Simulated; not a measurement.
# CsFe2As2 (001): surface energy and levels, part 3 of 3

This session takes CsFe2As2 and sets out to compute energy, relaxation and work function or band edges of the (001) face.

DFT LDA, scalar-relativistic, plane waves, PAW. The steps go on from the part before.

**5. Relaxing the (001) slab**

File input.yaml:

```yaml
crystal:
  lattice:
    - [3.671682475, 0.0, 0.0]
    - [0.0, 3.671682475, 0.0]
    - [0.0, 0.0, 27.5481111255]
  atoms:
    - { symbol: As, position: [0.5, 0.5, 0.2722509709] }
    - { symbol: Fe, position: [0.5, 0.0, 0.3215345959], spin: 0.75 }
    - { symbol: Fe, position: [0.0, 0.5, 0.3215345959], spin: 0.75 }
    - { symbol: As, position: [0.0, 0.0, 0.3708182208] }
    - { symbol: Cs, position: [0.5, 0.5, 0.4569394069] }
    - { symbol: As, position: [0.0, 0.0, 0.5430605931] }
    - { symbol: Fe, position: [0.0, 0.5, 0.592344218], spin: 0.75 }
    - { symbol: Fe, position: [0.5, 0.0, 0.592344218], spin: 0.75 }
    - { symbol: As, position: [0.5, 0.5, 0.641627843] }
    - { symbol: Cs, position: [0.0, 0.0, 0.7277490291] }
basis:
  ecutwfc: 420
kpoints:
  mp_grid: { grid: [10, 10, 1] }
hamiltonian:
  xc: lda
scf:
  occupations: { method: gaussian, width: 0.1 }
output:
  forces: true
  eigenvalues: true
  populations: true
  write_density: true
  write_potential: true
  elf: true
  volumetric_format: npy
magnetization:
  spin_polarized: true
relax:
  adjacent_minimum: "off"
  f_tol: 0.02
  max_steps: 60
efield:
  axis: 3
  dipole_correction: true
checkpoint:
  read: start.run
  write: ck
  compress: false
  write_wavefunctions: false
  write_every: 100000
```

Run with:

```bash
$ dft run input.yaml --threads 2 --pin off --max-ram 5120MiB --backend cpu --events-out ev --progress --plain --runs-dir out
```

The program printed:

```text
Warning: RAYON_NUM_THREADS=2 ignored (pool sized by the plan → 2); use --threads N
Engine: dft, aarch64-unknown-linux-gnu
Pseudopotentials: kind: paw
Pseudopotential: As, paw, valence charge 15, recommended cutoff 420 eV (normal), As.paw
Pseudopotential: Fe, paw, valence charge 16, recommended cutoff 420 eV (normal), Fe.paw
Pseudopotential: Cs, paw, valence charge 9, recommended cutoff 420 eV (normal), Cs.paw
Functional definition: SPW92
  exchange = slater_x
  correlation = pw_c
Crystal: 10 atoms, lattice volume = 371.383 Å³
Basis set: ecut = 420 eV, 7277 PW (Γ)
Bands: 87, of which v1, the nominal top of the filled ones, is band 71 counted from 1 (70 counted from 0)
Symmetry: 8 space group operations
k-points: 21 of 100
Non-local potential: As, projectors of the file, l = 0: 2, l = 1: 2, l = 2: 3, l = 3: 1
Non-local potential: Fe, projectors of the file, l = 0: 3, l = 1: 2, l = 2: 3, l = 3: 1
Non-local potential: Cs, projectors of the file, l = 0: 3, l = 1: 2, l = 2: 2, l = 3: 2
PAW form: soft (Blöchl's): semilocal exchange-correlation on the pseudo side does not see the compensation charge
PAW frozen core: As, regenerated for the run's functional, and the local potential with it (the file was generated under x = pbe(κ = 0.804, μ = 0.2195149727645171), c = pbe(β = 0.06672455060314922))
PAW frozen core: Fe, regenerated for the run's functional, and the local potential with it (the file was generated under x = pbe(κ = 0.804, μ = 0.2195149727645171), c = pbe(β = 0.06672455060314922))
PAW frozen core: Cs, regenerated for the run's functional, and the local potential with it (the file was generated under x = pbe(κ = 0.804, μ = 0.2195149727645171), c = pbe(β = 0.06672455060314922))
PAW one-centre angular grid: As, 590 points (default); XC on 64 Gauss nodes
PAW one-centre angular grid: Fe, 590 points (default); XC on 64 Gauss nodes
PAW one-centre angular grid: Cs, 194 points (default); XC on 64 Gauss nodes
Initial density: read from a saved state, or passed on in memory by an earlier SCF of this step, an earlier step, the calling program or the single point that the run made first
Starting moments: Σ|m| = 3 μB on 4 of 10 sites; this step starts from the density that it was given
Initial wavefunctions: pseudopotential atomic-orbital guess
Functional: x = slater, c = lda
iter 1 solved again at ethr=1.05e-5 eV; its pass at ethr=3.10e-3 eV (dr2=1.49e-2 eV) is discarded
SCF iter   1: F=—  HF=-47786.786850 eV  |F-HF|=—  |Δ(HF+E_count)|=         —  Δρ=7.90e-6 (↑5.65e-6 ↓7.90e-6)  dr2=4.10e-7  dr2_m=7.34e-9  M=2.899 μB ∫|m|=3.657 μB  β_m=1.20  ethr=1.05e-5  p=0.199 e·Å  D=9.69e-2 V/Å  ΔV_dip=-2.67 eV  dr2_dipole=2.26e-9  V_vac-E_F(+/−)=2.39/5.07 eV  ⟨swp⟩=3.0  Hψ=22256  notcnv=0
efield: sawtooth ramp at fractional position 0.9500 (placed from the atoms, in the widest stretch of the axis that holds none; the zero of the levels goes with the place), width 0.1000; the density the first Hamiltonian is built on has a dipole p = 0.199 e·Å; the dipole correction subtracts the counter field D = 9.69e-2 V/Å, which shifts the + side's vacuum level by -2.67 eV against the − side's; the planar-averaged density in the ramp window peaks in size at 2.1e-4 e/Å³
eigensolver tolerance schedule: the retry pair's looser diagonalisation over-reported the residual by 36412.95 of it (diagonalisation noise at an unbounded share of the residual, at the tolerance the schedule requests for it); recorded, not acted on — ethr = c·dr2/N_el stays at c = 1.0e-1
preconditioner: auto → LDOS  [metal: Δε(μ)=0.024 eV  Ē_g=6.941 eV  σ=0.100 eV  W_gap=0.13  n_scr=72 (ndim 8)  ℏωp=15.7 eV  f_vac=0.444  D(μ)=10.07/eV (n_scr^D=70)]
spin=Collinear: LDOS preconditioning applied to the charge; magnetization (m = ρ↑ − ρ↓) channel mixes plain (no charge-response kernel on spin).
SCF iter   2: F=—  HF=-47786.786701 eV  |F-HF|=—  |Δ(HF+E_count)|=   1.49e-4  Δρ=6.01e-6 (↑3.42e-6 ↓6.01e-6)  dr2=2.03e-7  dr2_m=7.55e-9  M=2.899 μB ∫|m|=3.657 μB  β_m=0.24  ethr=2.88e-10  p=0.199 e·Å  D=9.69e-2 V/Å  ΔV_dip=-2.67 eV  dr2_dipole=7.85e-9  V_vac-E_F(+/−)=2.39/5.07 eV  ⟨swp⟩=4.3  Hψ=11294  notcnv=0
density mixer auto → msr1: a metal under ldos (density of states about μ 1.63 of a free-electron gas's, 72 screened modes)
iter 3 did not close the SCF: its close was put off until two iterations running show no level that it waits for move by more than its bar (scf_convergence_deferred on its scf_iter line)
SCF iter   3: F=-47786.786701 eV  HF=-47786.786701 eV  |F-HF|=8.96e-8  |Δ(HF+E_count)|=   6.16e-8  Δρ=3.17e-6 (↑1.93e-6 ↓3.17e-6)  dr2=6.08e-8  dr2_m=1.84e-9  M=2.899 μB ∫|m|=3.657 μB  β_m=0.21  ethr=7.04e-11  p=0.199 e·Å  D=9.69e-2 V/Å  ΔV_dip=-2.67 eV  dr2_dipole=2.02e-9  V_vac-E_F(+/−)=2.39/5.07 eV  ⟨swp⟩=13.4  Hψ=28246  notcnv=0
iter 4 did not close the SCF: its close was put off until two iterations running show no level that it waits for move by more than its bar (scf_convergence_deferred on its scf_iter line)
SCF iter   4: F=-47786.786701 eV  HF=-47786.786701 eV  |F-HF|=2.33e-8  |Δ(HF+E_count)|=   2.44e-8  Δρ=1.52e-6 (↑1.07e-6 ↓1.52e-6)  dr2=1.65e-8  dr2_m=2.79e-10  M=2.899 μB ∫|m|=3.657 μB  β_m=0.53  ethr=4.28e-11  p=0.199 e·Å  D=9.69e-2 V/Å  ΔV_dip=-2.67 eV  dr2_dipole=3.30e-10  V_vac-E_F(+/−)=2.39/5.07 eV  ⟨swp⟩=6.5  Hψ=22150  notcnv=0
SCF iter   5: F=-47786.786701 eV  HF=-47786.786701 eV  |F-HF|=1.03e-8  |Δ(HF+E_count)|=   5.47e-9  Δρ=1.02e-6 (↑7.75e-7 ↓1.02e-6)  dr2=7.62e-9  dr2_m=8.91e-11  M=2.899 μB ∫|m|=3.657 μB  ethr=1.16e-11  p=0.199 e·Å  D=9.69e-2 V/Å  ΔV_dip=-2.67 eV  dr2_dipole=8.60e-11  V_vac-E_F(+/−)=2.39/5.07 eV  ⟨swp⟩=5.5  Hψ=20216  notcnv=0
WARN: efield: at this solve's end the planar-averaged density reaches 2.06e-4 e/Å³ inside the ramp window [0.9137, 0.0863] (bound 1e-5 e/Å³), and -2.30e-5 e/Å³ on another of its planes; the window's nearer edge stands 5.12 Å from this solve's nearest atom along the axis. Its work functions, free energy, forces, stress, dipole, levels and responses can be off, and this figure does not tell by how much. The cell may have no vacuum along `efield.axis`. A short vacuum, a low `basis.ecutwfc` or `basis.ecutrho_ratio` and negative occupations (`scf.occupations.method`) can put density there. See the manual's quickstart, § The vacuum guard
SCF 1 converged in 5 iterations: F = -47786.786701 eV  dr2 = 7.62e-9
relax step   1: F+E_penalty+E_count = -47786.78670096 eV  Δ(F+E_penalty+E_count) = +0.000e0 eV  max|allowed force component| = 5.528e-1 eV/Å  Δτ_max = 0.0000 Å  (5 SCF iters, accepted)
[... 20 lines left out ...]
relax step   2: F+E_penalty+E_count = -47786.86405855 eV  Δ(F+E_penalty+E_count) = -7.736e-2 eV  max|allowed force component| = 1.988e-1 eV/Å  Δτ_max = 0.1732 Å  (10 SCF iters, dr2 threshold 1.91e-5 eV, accepted)
[... 18 lines left out ...]
relax step   3: F+E_penalty+E_count = -47786.87268709 eV  Δ(F+E_penalty+E_count) = -8.629e-3 eV  max|allowed force component| = 9.789e-2 eV/Å  Δτ_max = 0.1084 Å  (12 SCF iters, dr2 threshold 2.47e-6 eV, accepted)
[... 14 lines left out ...]
relax step   4: F+E_penalty+E_count = -47786.87387298 eV  Δ(F+E_penalty+E_count) = -1.186e-3 eV  max|allowed force component| = 6.175e-3 eV/Å  Δτ_max = 0.0261 Å  (8 SCF iters, dr2 threshold 1.24e-6 eV, accepted)
[... 13 lines left out ...]
relax step   5: F+E_penalty+E_count = -47786.87387476 eV  Δ(F+E_penalty+E_count) = -1.772e-6 eV  max|allowed force component| = 6.314e-3 eV/Å  Δτ_max = 0.0000 Å  (6 SCF iters, accepted)
WARN: The output density's exchange-correlation potential varies sharply where the density is thin. Do not read a vacuum level from v_tot or v_xc, or from such a field of the output density. On a cell that repeats whose density bears no net charge and no dipole along the vacuum's axis use v_es (v_loc + v_h of the components); under efield.dipole_correction with no amplitude use v_es + v_field, which holds any external_charges[].barrier, or the levels of the report's work_function block, which leave it out; under a non-zero efield.amplitude the vacuum is tilted and has no level; on a cell that repeats and bears such a dipole with no correction it is tilted too, and efield.dipole_correction with no amplitude gives each side of its ramp a level where efield: is served; in a cell that repeats whose density bears a net charge (total_charge, or a fill off its count) it is curved and has none; of a slab under crystal.periodic whose density bears no net charge use v_es, which has a level on each side, short of where the two are joined; of another it falls or rises all the way out and has none; of a slab beside external_charges read slab_vacuum_level instead, which it has where they leave it neutral. The grid or the basis barely resolves most such structure, and the values can differ between equally converged runs; as a rule a tighter scf.convergence.dr2_threshold does not remove it. Where the density itself ripples (under the LDA too) a higher basis.ecutwfc lessens it. The files hold the spikes' plane waves up to the density's cutoff. Files: v_tot_of_output_density and the like, and their columns of v_z.tsv (output.write_potential); v_xc_of_output_density and the like, and their columns of v_comp_z.tsv (output.write_potential_components). Measured: with its Gaussian average of σ = 0.25 Å subtracted twice, the exchange-correlation potential is over 0.1 eV at 130 of the grid points where the equally averaged density (valence and model cores) is under 1e-3 e/Å³, and 0.233 eV at the most among them, at an averaged density of 1.6e-5 e/Å³. The input density's (outcome.potential() and, of a run that writes arrays, v_tot and v_xc) is over 0.1 eV, so measured, at 130 points of its own thin density, 0.232 eV at the most. See output.write_potential in the manual, Limitations
SCF converged after 6 iterations
Magnetization: 2.7598 μB (72.3799 up, 69.6201 down)
Absolute magnetization: 3.5194 μB (∫|ρ↑−ρ↓|, with the PAW one-centre terms)
Spin contamination: 0.0695 ħ² per cell (⟨S²⟩ above its minimum at these occupations)
Per-site moments (μB) at R_I (Å): [(-0.04849621282263379, 0.941526743585711), (0.8673173827805623, 0.941526743585711), (0.8673173827805634, 0.941526743585711), (-0.04749722320798416, 0.9457685345693123), (-0.012684015974514688, 1.44796135758578), (-0.031666757268086584, 0.9392511845350388), (0.5883418088919298, 0.9383939744121652), (0.5883418088919307, 0.9383939744121652), (-0.028589632152988646, 0.9383939744121652), (0.0004135961827138336, 1.3782960985996153)]
Free energy (F): -47786.873875 eV
Harris-Foulkes:  -47786.873875 eV  (|F-HF|=7.47e-9)
Internal energy: -47786.824430 eV  (E = F + TS)
E sigma→0 (E₀):  -47786.849152 eV
Entropy (-TS):   -0.049445 eV (-4.945 meV/atom)
Fermi energy:    4.747358 eV
Dipole field:    D = 0.104324 V/Å  (p = 0.214113 e·Å, saw-weighted, corrected)
Work function:   Φ+ = 2.1846 eV (in doubt: plateau slope 2.3e-2 eV/Å)   Φ− = 5.0632 eV
Levels:          The Fermi level and band energies are counted from a zero that moves with the ramp; work functions are not
Vacuum region:   at the solve's end the planar-averaged density reaches 1.50e-4 e/Å³ inside the ramp window [0.9137, 0.0863] (bound 1e-5 e/Å³), and -1.94e-5 e/Å³ on another of its planes
--- Per-component energies (eV) ---
  E_band       = -3076.849923
  E_kinetic    = 2137.552621
  E_local      = -179071.795038  (includes V_loc(G=0)·N_el)
  E_nonlocal   = -1709.677549
  E_hartree    = 88541.990993
  E_xc         = -1140.559983
  E_vxc        = -1191.776542  (∫ρ·V_xc dr)
  E_paw        = -22044.088273  (= ΣΔE_a)
  E_vpaw       = -335.609443  (= ΣTr[D̂ρ^β])
  E_aug_tail   = 0.003323  (compensation charges beyond the density's cutoff)
  E_efield     = 0.011169  (sawtooth field / dipole correction)
  E_vefield    = 10.438889  (∫n·V_field dr)
  E_ewald      = 65489.290132
  E_core_change = 10.448175  (= ΣΔE_core)
  E_smearing   = -0.049445  (= −TS)
  E_closure    = 0.000000  (closes the sum)
  Σ components = -47786.873875   (vs F -47786.873875, Δ=0.00e0)
--- Forces (eV/Å), atoms counted from 1 ---
  atom   1  As    -0.00000000     0.00000000    -0.00018126
  atom   2  Fe     0.00000000     0.00000000    -0.00151422
  atom   3  Fe    -0.00000000     0.00000000    -0.00151422
  atom   4  As    -0.00000000     0.00000000     0.00265820
  atom   5  Cs     0.00000000     0.00000000     0.00131565
  atom   6  As    -0.00000000     0.00000000     0.00627654
  atom   7  Fe     0.00000000     0.00000000    -0.00079332
  atom   8  Fe    -0.00000000     0.00000000    -0.00079332
  atom   9  As    -0.00000000     0.00000000    -0.00080287
  atom  10  Cs    -0.00000000     0.00000000    -0.00502106
  max |Σ_I F_I| component: 3.70e-4 eV/Å
--- Band table (eV; the first three rows and the last of 42) ---
  k-point 0 ↑: bands = ["-81.6260", "-81.5880", "-81.4112", "-81.3728", "-48.2491", "-48.2491", "-48.0871", "-48.0871", "-48.0191", "-48.0191", "-47.9480", "-47.9094", "-47.8565", "-47.8565", "-47.7934", "-47.7541", "-30.5897", "-30.5750", "-30.5750", "-30.5710", "-30.5514", "-30.4843", "-30.4709", "-30.4676", "-30.4676", "-30.4646", "-30.4526", "-30.4486", "-30.4486", "-30.4462", "-30.4248", "-30.3983", "-30.3936", "-30.3936", "-30.3798", "-30.3778", "-18.8385", "-17.6770", "-7.9993", "-7.6077", "-6.8036", "-6.1967", "-5.1179", "-4.6842", "-4.6842", "-4.1062", "-3.5446", "-3.5446", "-0.0084", "0.2369", "0.4474", "0.6929", "1.2110", "1.2110", "1.2797", "1.2797", "1.7863", "1.9053", "2.7212", "2.7212", "2.8523", "2.8523", "3.7585", "3.8979", "3.9164", "4.1067", "4.4337", "4.5837", "4.6693", "5.0062", "5.0109", "5.0109", "5.1005", "5.1005", "5.3571", "5.5458", "6.0171", "6.0487", "6.8311", "7.0345", "7.5579", "7.8440", "7.8440", "8.2717", "8.2717", "8.5342", "8.9949"]
[... 3 lines left out ...]
--- Relaxed structure (5 steps of the walk, 5 accepted, 0 SCFs on fresh bases) ---
  F+E_penalty+E_count = -47786.87387476 eV   max|allowed force component| = 6.314e-3 eV/Å
  atoms:
    - { symbol: As, position: [0.5, 0.5, 0.2732068201759827] }
    - { symbol: Fe, position: [0.5, 0.0, 0.32243926241411386] }
    - { symbol: Fe, position: [-1.1064433006129844e-36, 0.5, 0.32243926241411386] }
    - { symbol: As, position: [7.757396918742096e-35, 0.0, 0.37229734597691555] }
    - { symbol: Cs, position: [0.5, 0.5, 0.458052847349079] }
    - { symbol: As, position: [-6.503427844714057e-35, 0.0, 0.5444611368731234] }
    - { symbol: Fe, position: [3.3316237162901875e-35, 0.5, 0.5933558216219601] }
    - { symbol: Fe, position: [0.5, 0.0, 0.5933558216219601] }
    - { symbol: As, position: [0.5, 0.5, 0.6421228787160446] }
    - { symbol: Cs, position: [-4.7003350585299456e-35, 0.0, 0.7184724944367061] }
--- Löwdin populations: 10 sites ---
  site symbol       q [e]    m [muB]
     0     As     15.1158    -0.1109
     1     Fe     15.6662     0.9224
     2     Fe     15.6662     0.9224
     3     As     15.4379    -0.1108
     4     Cs      8.1877    -0.0080
     5     As     15.4136    -0.0761
     6     Fe     15.7044     0.6239
     7     Fe     15.7044     0.6239
     8     As     15.5674    -0.0577
     9     Cs      8.2141     0.0523
  spilling = 0.009311 (of n_electrons = 142.000000)
```

Run time: 11 min. Hardware: 2 threads of Arm Neoverse V1, shared host; peak memory 1.3 GiB.

Relaxation path:

```csv
step,energy from step 1 (eV/cell),largest force component (eV/Å)
1,0.0000,0.5528
2,-0.0774,0.1988
3,-0.0860,0.0979
4,-0.0872,0.0062
5,-0.0872,0.0063
```

Step 1 is the start.

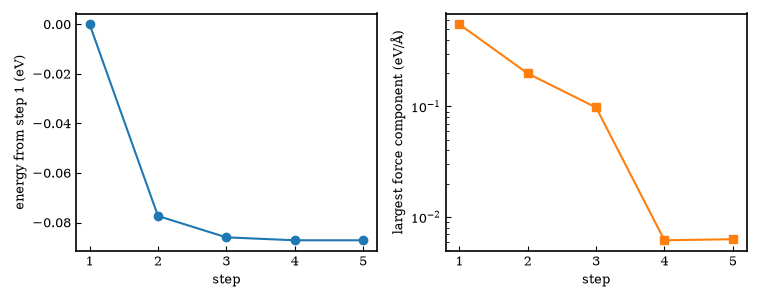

Energy and largest force along the relaxation.

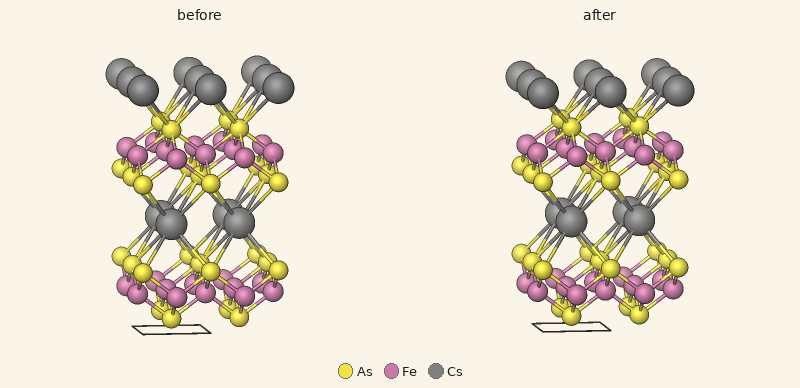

The structure before (left) and after (right) the relaxation, drawn at the same scale.

Read from this run: work function 2.18 eV (top face), 5.06 eV (bottom face); dipole along +c 0.214 e·Å per cell. The log marks the vacuum level as in doubt, so these levels are not sound.

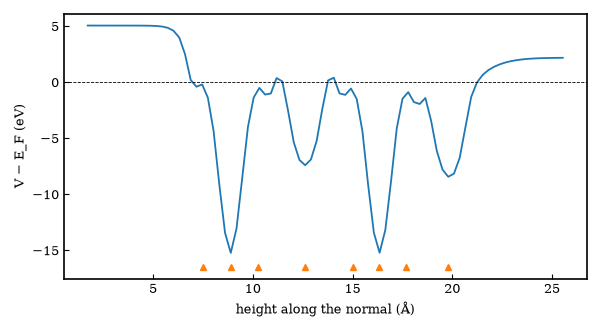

Plane-averaged electrostatic potential energy of an electron across the slab, counted from the Fermi level; triangles mark the atomic planes. The flat parts are the vacuum levels.

By site:

| atom | moment in the atom's sphere (μB) | Löwdin electrons |
| --- | --- | --- |
| As1 | -0.05 | 15.12 |
| Fe2 | 0.87 | 15.67 |
| Fe3 | 0.87 | 15.67 |
| As4 | -0.05 | 15.44 |
| Cs5 | -0.01 | 8.19 |
| As6 | -0.03 | 15.41 |
| Fe7 | 0.59 | 15.70 |
| Fe8 | 0.59 | 15.70 |
| As9 | -0.03 | 15.57 |
| Cs10 | 0.00 | 8.21 |

The Löwdin counts miss 1.32 of the 142 electrons, which the atomic orbitals do not span, so they are no charges.

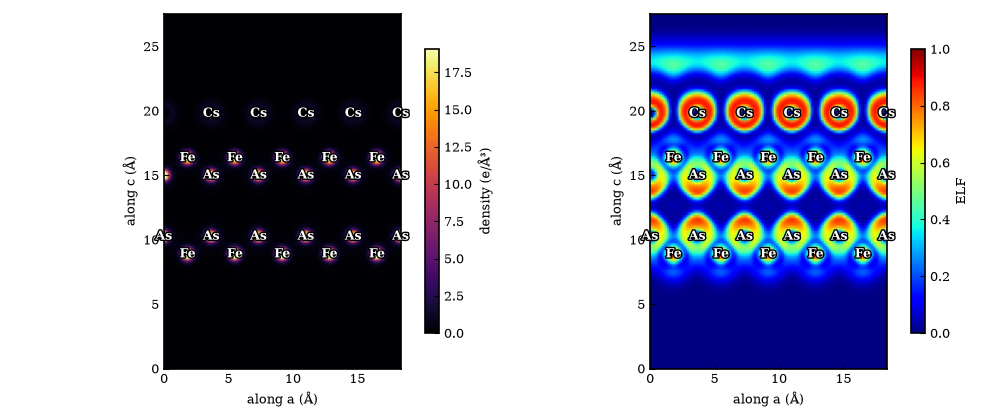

Density (left) and ELF (right) in a lattice plane of the grid's cell (edges 3.67 and 27.55 Å, at 0.000 of the third edge), which holds Fe and As and Cs. Only atoms in the plane are labelled; the density scale stops at 19.06 e/Å³. Both are smooth fields of the valence electrons: close to the nuclei they are not physical.

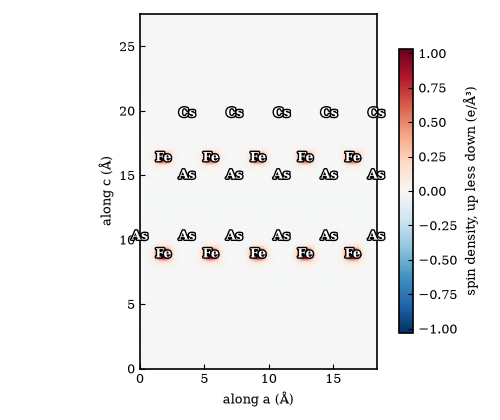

Spin density in a lattice plane of the grid's cell (edges 3.67 and 27.55 Å, at 0.000 of the third edge), which holds Fe and As and Cs.

Maxima of ELF outside the ion cores: 0.87 beside As, off the lines to its neighbours, 1.3 Å from As; 0.62 on the As–Fe line, 0.9 Å from As.

**6. Surface energy and levels of (001)**

γ = (E_slab − N E_bulk) / (2A); here N = 10 and A = 13.48 Å².

|  | as cut | relaxed |
| --- | --- | --- |
| surface energy, mean of both faces | 0.80 J/m² | 0.75 J/m² |
| work function | 2.39 eV (top face), 5.07 eV (bottom face) | 2.18 eV (top face), 5.06 eV (bottom face) |
| dipole along +c (e·Å/cell) | 0.199 | 0.214 |

How the layers moved (bottom to top):

| plane | atoms | spacing to the next, as cut (Å) | relaxed (Å) | change (%) | rumpling (Å) |
| --- | --- | --- | --- | --- | --- |
| 1 | As | 1.358 | 1.356 | -0.1 | 0.000 |
| 2 | Fe2 | 1.358 | 1.373 | +1.2 | 0.000 |
| 3 | As | 2.372 | 2.362 | -0.4 | 0.000 |
| 4 | Cs | 2.372 | 2.380 | +0.3 | 0.000 |
| 5 | As | 1.358 | 1.347 | -0.8 | 0.000 |
| 6 | Fe2 | 1.358 | 1.343 | -1.0 | 0.000 |
| 7 | As | 2.372 | 2.103 | -11.3 | 0.000 |
| 8 | Cs |  |  |  | 0.000 |

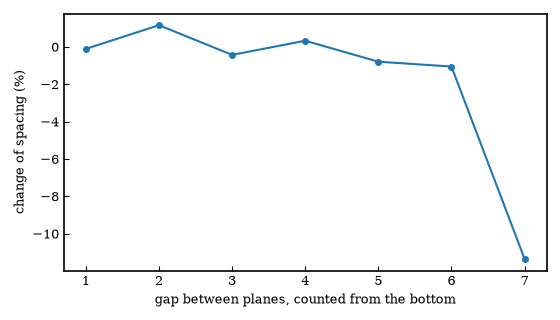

Change of each interlayer spacing on relaxation.

**7. What came out**

The summary covers parts 1 to 3.

```
                                 quantity                                      value
surface energy, (001), cut with Cs on top                                  0.75 J/m²
 work function, (001), cut with Cs on top  2.18 eV (top face), 5.06 eV (bottom face)
```

What this shows: On (001) the top spacing contracts by 11.3 %, and relaxation gains 0.052 J/m² a face. In some runs the vacuum holds more charge than the dipole correction wants, so vacuum levels can be off.
